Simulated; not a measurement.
## Run report: BSiN2H6Cl, single-point calculation

- system: BSiN2H6Cl
- method: RKS wPBEh/6-31++G**

Some settings of this run were made unusual or wrong on purpose. The geometry comes from this level: PBE0-D4/def2-TZVP. Figures and captions count atoms from 1; the log counts them from 0 in places.

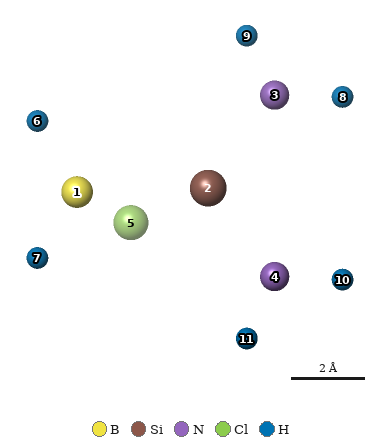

Figure 1. The structure as given in the input (ball-and-stick view, seen at an oblique angle; atoms are numbered from 1 in the order of the input). Sticks are drawn by distance; a stretched bond gets none, so the picture shows separate pieces.

Input
```yaml
crystal:
  periodic: [false, false, false]
  atoms:
    - {symbol: B, position_ang: [-2.430819, 2.236773, -0.950512]}
    - {symbol: Si, position_ang: [-0.076550, -0.407971, -0.027470]}
    - {symbol: N, position_ang: [0.169034, -1.757356, 2.848272]}
    - {symbol: N, position_ang: [2.024195, -1.792830, -1.982087]}
    - {symbol: Cl, position_ang: [0.747060, 4.051828, 0.255491]}
    - {symbol: H, position_ang: [-4.098909, 2.714268, 0.498230]}
    - {symbol: H, position_ang: [-2.699880, 2.687699, -3.149037]}
    - {symbol: H, position_ang: [1.686957, -2.726482, 3.457175]}
    - {symbol: H, position_ang: [-0.925177, -1.147179, 4.278990]}
    - {symbol: H, position_ang: [3.555405, -2.760851, -1.405505]}
    - {symbol: H, position_ang: [2.172460, -1.205615, -3.784809]}
basis:
  gaussian: {orbitals: "6-31++G**", final_grid: {core_spheres: 20, valence_spheres: 16, degree: 47}, nuclear_model: gaussian}
hamiltonian: {xc: {name: wPBEh}}
scf: {lower_state_search: full}
output: {forces: true}
```

Hardware: 4 threads of Intel Xeon @ 2.50GHz, 15 GiB of memory available, shared host.

Run as:
```bash
dft run in.yaml --threads 4 --pin off --events-out ev --progress --plain --max-ram 10444MiB
```

Output
```
Functional definition: wPBEh
  name "wPBEh"
  cite "Heyd, Scuseria & Ernzerhof, J. Chem. Phys. 118, 8207 (2003) doi:10.1063/1.1564060"
  cite "Krukau, Vydrov, Izmaylov & Scuseria, J. Chem. Phys. 125, 224106 (2006) doi:10.1063/1.2404663"
  cite "Heyd & Scuseria, J. Chem. Phys. 120, 7274 (2004) doi:10.1063/1.1668634"
  cite "Ernzerhof & Perdew, J. Chem. Phys. 109, 3313 (1998) doi:10.1063/1.476928"
  cite "Perdew, Burke & Ernzerhof, Phys. Rev. Lett. 77, 3865 (1996) doi:10.1103/PhysRevLett.77.3865"
  parent pbe
  parameter a = 0.25
  parameter omega = 0.11/bohr
  exchange = wpbe_x - a*pbe_x_sr(omega) + a*exact_x_sr(omega)
  correlation = pbe_c
1221 factors; integrals over basis functions are off by at most 7.8e-4 eV
163 factors; integrals over basis functions are off by at most 3.8e-6 eV
mean field evaluation 1: about -24068.9684 eV, gradient 1.1e2 eV
mean field evaluation 2: about -24068.9954 eV, gradient 1.1e2 eV
mean field evaluation 4: about -24049.7958 eV, gradient 9.2e1 eV
mean field evaluation 8: about -24106.7760 eV, gradient 5.9e0 eV
mean field evaluation 16: about -24107.5385 eV, gradient 1.1e-5 eV
mean field evaluation 32: about -24037.7080 eV, gradient 7.6e1 eV
mean field evaluation 64: about -24104.6752 eV, gradient 2.6e1 eV
mean field evaluation 96: about -24104.9860 eV, gradient 9.9e0 eV
mean field evaluation 128: about -24107.3240 eV, gradient 1.7e0 eV
mean field evaluation 160: about -24090.6130 eV, gradient 4.6e1 eV
mean field -24107.53847179 eV, -885.9356981618 hartree, gradient 1.9e-5 eV, S^2 0.000000; 10 other end points of the search recorded, 0 dependent functions left out
the calculation of the forces begins
reference -24107.53860631 eV, -885.9357031052 hartree; 28, 28 occupied and 111, 111 virtual orbitals, 1221 factors
Total energy: -24107.53860631 eV, -885.9357031052 hartree
Atom 0 at    -2.430819     2.236773    -0.950512 Å, force    -1.448686     0.809631    -0.561470 eV/Å
Atom 1 at    -0.076550    -0.407971    -0.027470 Å, force     1.168986     0.060418     0.448234 eV/Å
Atom 2 at     0.169034    -1.757356     2.848272 Å, force     0.075327    -0.875199     2.213467 eV/Å
Atom 3 at     2.024195    -1.792830    -1.982087 Å, force     1.535777    -0.899737    -1.581489 eV/Å
Atom 4 at     0.747060     4.051828     0.255491 Å, force    -0.459736    -0.607445    -0.171944 eV/Å
Atom 5 at    -4.098909     2.714268     0.498230 Å, force     1.783632    -0.520949    -1.461605 eV/Å
Atom 6 at    -2.699880     2.687699    -3.149037 Å, force     0.346198    -0.493686     2.286013 eV/Å
Atom 7 at     1.686957    -2.726482     3.457175 Å, force    -2.928780     2.289338    -0.914379 eV/Å
Atom 8 at    -0.925177    -1.147179     4.278990 Å, force     2.566407    -1.045934    -2.631281 eV/Å
Atom 9 at     3.555405    -2.760851    -1.405505 Å, force    -2.778195     2.284138    -1.311083 eV/Å
Atom 10 at     2.172460    -1.205615    -3.784809 Å, force     0.139070    -1.000576     3.685539 eV/Å
Dipole moment:    -0.735095    -1.363472    -0.272024 e Å
```

What the run reported

- outcome: converged
- total energy: −24107.5386 eV
- SCF solution under orbital rotations: stable
- largest force (length of the vector): 3.828 eV/Å
- dipole moment: 7.55 D
- wall time: 16 s (CPU time 56 s)
- peak memory: 0.45 GiB

This input holds a deliberate fault: the coordinates are scaled as if typed in the wrong unit. The program still converged, but the numbers can't be taken as results for the intended system.
